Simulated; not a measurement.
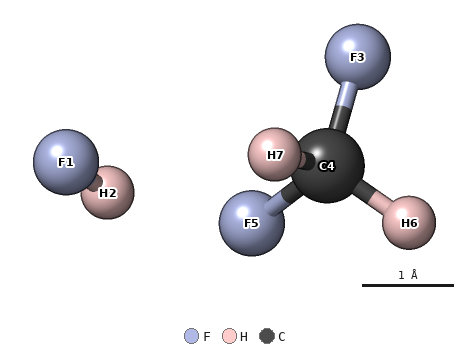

*The starting structure (ball-and-stick view, seen at a tilt; atoms are numbered from 1 in the order of the input).*

**Geometry relaxation, with input and output: CH3F3**

The run: geometry relaxation of CH3F3, SMILES F.FCF. Method and program: RKS PBE0-D4/def2-TZVP.

Figures and captions count atoms from 1; the log counts them from 0 in places.

Input file:
```yaml
crystal:
  periodic: [false, false, false]
  atoms:
    - {symbol: F, position_ang: [0.420847, 0.389704, -2.106178]}
    - {symbol: H, position_ang: [-0.375107, 0.245810, -1.622294]}
    - {symbol: F, position_ang: [0.269777, -1.391895, 1.017320]}
    - {symbol: C, position_ang: [0.046904, -0.081620, 0.780570]}
    - {symbol: F, position_ang: [-1.097429, 0.039329, -0.001063]}
    - {symbol: H, position_ang: [-0.149697, 0.449033, 1.738684]}
    - {symbol: H, position_ang: [0.884806, 0.349739, 0.193061]}
basis:
  gaussian: {orbitals: def2-TZVP}
hamiltonian: {xc: pbe0, dispersion: d4}
relax: {f_tol: 0.005, max_steps: 200}
```

Run on 4 threads of Arm Neoverse V1, 23 GiB of memory available, shared host.

Run as:
```bash
dft run in.yaml --threads 4 --pin off --events-out ev --progress --plain --max-ram 9574MiB
```

What the program printed:
```
Functional definition: PBE0
  name "PBE0"
  cite "Adamo & Barone, J. Chem. Phys. 110, 6158 (1999) doi:10.1063/1.478522"
  cite "Perdew, Burke & Ernzerhof, Phys. Rev. Lett. 77, 3865 (1996) doi:10.1103/PhysRevLett.77.3865"
  parent pbe
  parameter a = 0.25
  parameter kappa = 0.804
  parameter beta = 0.06672455060314922
  exchange = (1 - a)*pbe_x(kappa = kappa, mu = beta*pi^2/3) + a*exact_x
  correlation = pbe_c(beta = beta)
780 factors; their error is unknown
mean field evaluation 1: about -9229.2746 eV, gradient 4.0e1 eV
mean field evaluation 2: about -9227.9301 eV, gradient 5.3e1 eV
mean field evaluation 4: about -9231.4610 eV, gradient 1.3e0 eV
mean field evaluation 8: about -9231.4632 eV, gradient 1.0e-2 eV
mean field evaluation 16: about -9231.4906 eV, gradient 4.1e-5 eV
mean field -9231.49061967 eV, -339.2510229438 hartree, gradient 4.1e-5 eV, S^2 0.000000; 0 other end points of the search recorded, 0 dependent functions left out
the calculation of the forces begins
reference -9231.49063754 eV, -339.2510236005 hartree; 18, 18 occupied and 124, 124 virtual orbitals, 780 factors
relax step   1: F+E_penalty+E_count = -9231.54094240 eV  Δ(F+E_penalty+E_count) = +0.000e0 eV  max|allowed force component| = 6.371e-1 eV/Å  Δτ_max = 0.0000 Å  (27 SCF iters, accepted)
these checks for a lower state are left out or cut short: starts, cluster_reference, orbital_swaps, neighbouring_geometries, increment
780 factors; their error is unknown
mean field -9231.53035000 eV, -339.2524830064 hartree, gradient 2.3e-5 eV, S^2 0.000000; 0 other end points of the search recorded, 0 dependent functions left out
the calculation of the forces begins
reference -9231.53036764 eV, -339.2524836547 hartree; 18, 18 occupied and 124, 124 virtual orbitals, 780 factors
relax step   2: F+E_penalty+E_count = -9231.57920055 eV  Δ(F+E_penalty+E_count) = -3.826e-2 eV  max|allowed force component| = 6.476e-1 eV/Å  Δτ_max = 0.1901 Å  (29 SCF iters, accepted)
these checks for a lower state are left out or cut short: starts, cluster_reference, orbital_swaps, neighbouring_geometries, increment
780 factors; their error is unknown
mean field -9231.53917070 eV, -339.2528071611 hartree, gradient 2.0e-5 eV, S^2 0.000000; 0 other end points of the search recorded, 0 dependent functions left out
the calculation of the forces begins
reference -9231.53918834 eV, -339.2528078095 hartree; 18, 18 occupied and 124, 124 virtual orbitals, 780 factors
relax step   3: F+E_penalty+E_count = -9231.58775635 eV  Δ(F+E_penalty+E_count) = -8.556e-3 eV  max|allowed force component| = 4.737e-1 eV/Å  Δτ_max = 0.0396 Å  (31 SCF iters, accepted)
these checks for a lower state are left out or cut short: starts, cluster_reference, orbital_swaps, neighbouring_geometries, increment
780 factors; their error is unknown
mean field evaluation 32: about -9231.5084 eV, gradient 2.1e0 eV
mean field -9231.54428572 eV, -339.2529951349 hartree, gradient 2.1e-5 eV, S^2 0.000000; 0 other end points of the search recorded, 0 dependent functions left out
the calculation of the forces begins
reference -9231.54430337 eV, -339.2529957833 hartree; 18, 18 occupied and 124, 124 virtual orbitals, 780 factors
relax step   4: F+E_penalty+E_count = -9231.59267029 eV  Δ(F+E_penalty+E_count) = -4.914e-3 eV  max|allowed force component| = 4.066e-2 eV/Å  Δτ_max = 0.0348 Å  (30 SCF iters, accepted)
these checks for a lower state are left out or cut short: starts, cluster_reference, orbital_swaps, neighbouring_geometries, increment
780 factors; their error is unknown
mean field -9231.54474220 eV, -339.2530119102 hartree, gradient 2.0e-5 eV, S^2 0.000000; 0 other end points of the search recorded, 0 dependent functions left out
the calculation of the forces begins
reference -9231.54475986 eV, -339.2530125591 hartree; 18, 18 occupied and 124, 124 virtual orbitals, 780 factors
relax step   5: F+E_penalty+E_count = -9231.59293384 eV  Δ(F+E_penalty+E_count) = -2.636e-4 eV  max|allowed force component| = 1.872e-2 eV/Å  Δτ_max = 0.0223 Å  (30 SCF iters, accepted)
these checks for a lower state are left out or cut short: starts, cluster_reference, orbital_swaps, neighbouring_geometries, increment
780 factors; their error is unknown
mean field -9231.54483426 eV, -339.2530152932 hartree, gradient 2.0e-5 eV, S^2 0.000000; 0 other end points of the search recorded, 0 dependent functions left out
the calculation of the forces begins
reference -9231.54485193 eV, -339.2530159424 hartree; 18, 18 occupied and 124, 124 virtual orbitals, 780 factors
relax step   6: F+E_penalty+E_count = -9231.59299860 eV  Δ(F+E_penalty+E_count) = -6.476e-5 eV  max|allowed force component| = 1.341e-2 eV/Å  Δτ_max = 0.0044 Å  (31 SCF iters, accepted)
these checks for a lower state are left out or cut short: starts, cluster_reference, orbital_swaps, neighbouring_geometries, increment
780 factors; their error is unknown
mean field -9231.54496500 eV, -339.2530200978 hartree, gradient 2.0e-5 eV, S^2 0.000000; 0 other end points of the search recorded, 0 dependent functions left out
the calculation of the forces begins
reference -9231.54498267 eV, -339.2530207473 hartree; 18, 18 occupied and 124, 124 virtual orbitals, 780 factors
relax step   7: F+E_penalty+E_count = -9231.59305854 eV  Δ(F+E_penalty+E_count) = -5.994e-5 eV  max|allowed force component| = 4.032e-3 eV/Å  Δτ_max = 0.0093 Å  (30 SCF iters, accepted)
780 factors; their error is unknown
mean field evaluation 64: about -9231.5450 eV, gradient 4.5e-3 eV
```

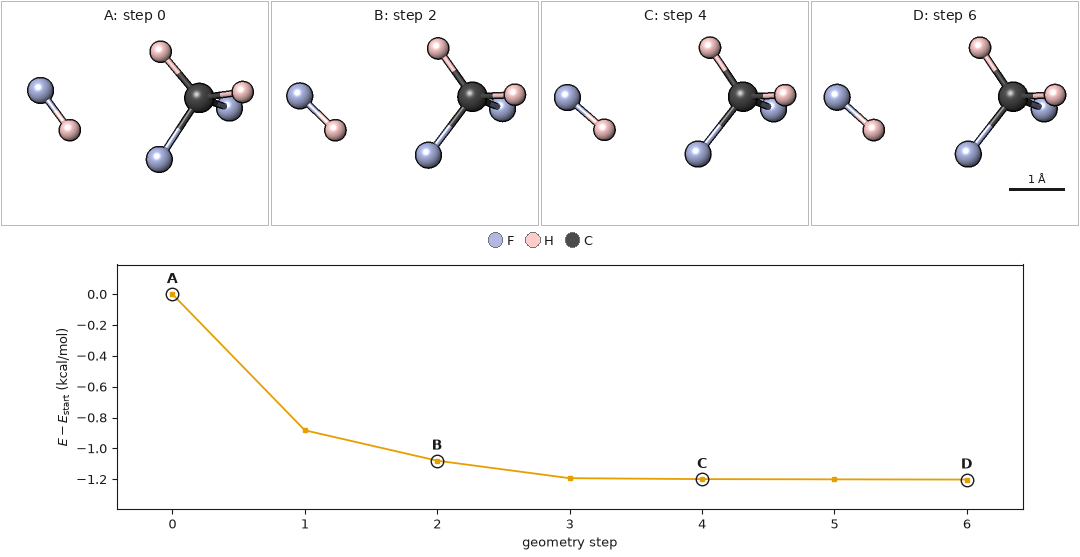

*Frames of the relaxation (ball-and-stick view, seen at a tilt) above the curves, on which the letters mark them (the first geometry is step 0 here and step 1 in the log).*

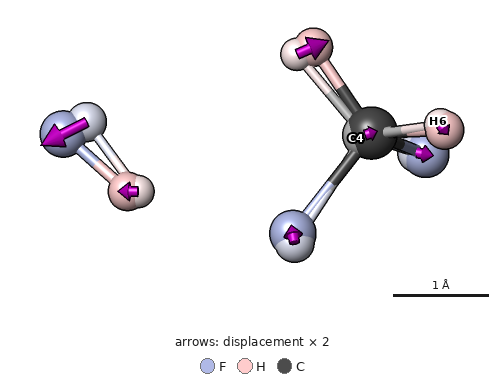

*Start (faint) and end (solid) with the displacements as pink arrows, magnified 2 times (ball-and-stick view, seen at a tilt). The two geometries are laid on each other by the best rigid fit.*

Over 6 geometry steps the energy falls by 1.20 kcal/mol. Largest force component: 0.64 eV/Å at the start, 0.004 eV/Å at the end. The atom that moves furthest after the best rigid fit is F1 (0.28 Å). By element the largest moves are F 0.28 Å, H 0.19 Å, C 0.07 Å. Distances before and after: C4–H6 1.113 → 1.092 Å, C4–F5 1.391 → 1.371 Å, F1–H2 0.943 → 0.927 Å, F3–C4 1.350 → 1.343 Å. (Atoms are counted from 1 in the order of the input.)

```
mean field -9231.54496500 eV, -339.2530200978 hartree, gradient 2.0e-5 eV, S^2 0.000000; 1 other end points of the search recorded, 0 dependent functions left out
the calculation of the forces begins
reference -9231.54498267 eV, -339.2530207473 hartree; 18, 18 occupied and 124, 124 virtual orbitals, 780 factors
Total energy: -9231.59307622 eV, -339.2547881524 hartree
Atom 0 at     0.300411     0.445572    -2.353387 Å, force    -0.002949    -0.000027     0.003065 eV/Å
Atom 1 at    -0.361880     0.254858    -1.733521 Å, force     0.003356     0.000585    -0.002703 eV/Å
Atom 2 at     0.242612    -1.393495     1.108266 Å, force    -0.000360    -0.004032    -0.001086 eV/Å
Atom 3 at     0.063220    -0.087356     0.853475 Å, force    -0.001783     0.002834     0.003265 eV/Å
Atom 4 at    -0.989745     0.034254    -0.016674 Å, force    -0.000824    -0.002110    -0.000650 eV/Å
Atom 5 at    -0.207721     0.430141     1.775727 Å, force     0.001604     0.002179    -0.001491 eV/Å
Atom 6 at     0.953203     0.316126     0.366213 Å, force     0.000956     0.000572    -0.000400 eV/Å
Dipole moment:    -0.048376     0.185183     0.522490 e Å
```

Trajectory as extended XYZ (Å, eV, eV/Å), 7 frames, from step=1 to step=7:
```
7
Properties=species:S:1:pos:R:3:forces:R:3 step=1 energy=-9231.54094
F     0.4208    0.3897   -2.1062   -0.6371  -0.0830   0.2393
H    -0.3751    0.2458   -1.6223    0.6359   0.1037  -0.4163
F     0.2698   -1.3919    1.0173   -0.1638   0.4752  -0.1287
C     0.0469   -0.0816    0.7806    0.0798   0.4062   0.1100
F    -1.0974    0.0393   -0.0011    0.4406  -0.1753   0.3697
H    -0.1497    0.4490    1.7387    0.0840  -0.3945  -0.5791
H     0.8848    0.3497    0.1931   -0.4394  -0.3323   0.4051
7
Properties=species:S:1:pos:R:3:forces:R:3 step=2 energy=-9231.57920
F     0.3463    0.4363   -2.2748   -0.6476  -0.1947   0.5090
H    -0.3662    0.2302   -1.6916    0.6400   0.2046  -0.5262
F     0.2492   -1.3916    1.0697   -0.0355   0.1563  -0.0371
C     0.0602   -0.0821    0.8320   -0.1748   0.0981  -0.1386
F    -1.0330    0.0460   -0.0103    0.3213  -0.0713   0.2601
H    -0.1871    0.4315    1.7708    0.0617  -0.1064  -0.2171
H     0.9307    0.3298    0.3042   -0.1652  -0.0865   0.1499
7
Properties=species:S:1:pos:R:3:forces:R:3 step=3 energy=-9231.58776
F     0.3304    0.4220   -2.3081   -0.4737  -0.1074   0.3972
H    -0.3680    0.2523   -1.7037    0.4717   0.1085  -0.4056
F     0.2495   -1.3905    1.0765    0.0014   0.0198  -0.0007
C     0.0623   -0.0828    0.8410   -0.1612   0.0094  -0.1338
F    -1.0140    0.0445   -0.0122    0.1504  -0.0204   0.1233
H    -0.1974    0.4243    1.7724    0.0167  -0.0008  -0.0146
H     0.9373    0.3303    0.3343   -0.0054  -0.0091   0.0341
7
Properties=species:S:1:pos:R:3:forces:R:3 step=4 energy=-9231.59267
F     0.3059    0.4338   -2.3298    0.0381   0.0113  -0.0407
H    -0.3596    0.2496   -1.7123   -0.0338  -0.0067   0.0178
F     0.2458   -1.3914    1.0898   -0.0172  -0.0033  -0.0099
C     0.0619   -0.0840    0.8446    0.0002  -0.0037   0.0149
F    -0.9970    0.0431   -0.0190    0.0136  -0.0189   0.0188
H    -0.2060    0.4260    1.7717    0.0067   0.0095   0.0004
H     0.9491    0.3229    0.3552   -0.0075   0.0119  -0.0014
7
Properties=species:S:1:pos:R:3:forces:R:3 step=5 energy=-9231.59293
F     0.2983    0.4365   -2.3507   -0.0016   0.0001   0.0060
H    -0.3569    0.2520   -1.7210    0.0003   0.0016  -0.0149
F     0.2431   -1.3936    1.0956   -0.0004   0.0187   0.0019
C     0.0627   -0.0854    0.8512    0.0005  -0.0099  -0.0031
F    -0.9907    0.0414   -0.0184    0.0013   0.0000   0.0079
H    -0.2082    0.4260    1.7767   -0.0042  -0.0052   0.0037
H     0.9518    0.3232    0.3667    0.0041  -0.0053  -0.0014
7
Properties=species:S:1:pos:R:3:forces:R:3 step=6 energy=-9231.59300
F     0.2992    0.4388   -2.3512   -0.0049  -0.0006   0.0073
H    -0.3588    0.2530   -1.7249    0.0044   0.0019  -0.0134
F     0.2431   -1.3934    1.0992    0.0002   0.0067   0.0000
C     0.0629   -0.0859    0.8518   -0.0023  -0.0034   0.0017
F    -0.9904    0.0395   -0.0178    0.0008  -0.0011   0.0044
H    -0.2081    0.4269    1.7765   -0.0017  -0.0009   0.0019
H     0.9523    0.3212    0.3666    0.0035  -0.0026  -0.0020
7
Properties=species:S:1:pos:R:3:forces:R:3 step=7 energy=-9231.59306
F     0.3004    0.4456   -2.3534   -0.0029   0.0000   0.0031
H    -0.3619    0.2549   -1.7335    0.0034   0.0006  -0.0027
F     0.2426   -1.3935    1.1083   -0.0004  -0.0040  -0.0011
C     0.0632   -0.0874    0.8535   -0.0018   0.0028   0.0033
F    -0.9897    0.0343   -0.0167   -0.0008  -0.0021  -0.0006
H    -0.2077    0.4301    1.7757    0.0016   0.0022  -0.0015
H     0.9532    0.3161    0.3662    0.0010   0.0006  -0.0004
```

Summary:

```json
{"quantity": "outcome", "value": "converged"}
{"quantity": "total energy", "value": "−9231.5931 eV"}
{"quantity": "mean-field energy", "value": "−9231.5450 eV"}
{"quantity": "dispersion energy", "value": "−0.0481 eV"}
{"quantity": "SCF solution under orbital rotations", "value": "stable"}
{"quantity": "largest force (length of the vector) at the end", "value": "0.005 eV/Å"}
{"quantity": "dipole moment", "value": "2.67 D"}
{"quantity": "wall time", "value": "9 s (CPU time 32 s)"}
{"quantity": "peak memory", "value": "0.22 GiB"}
```
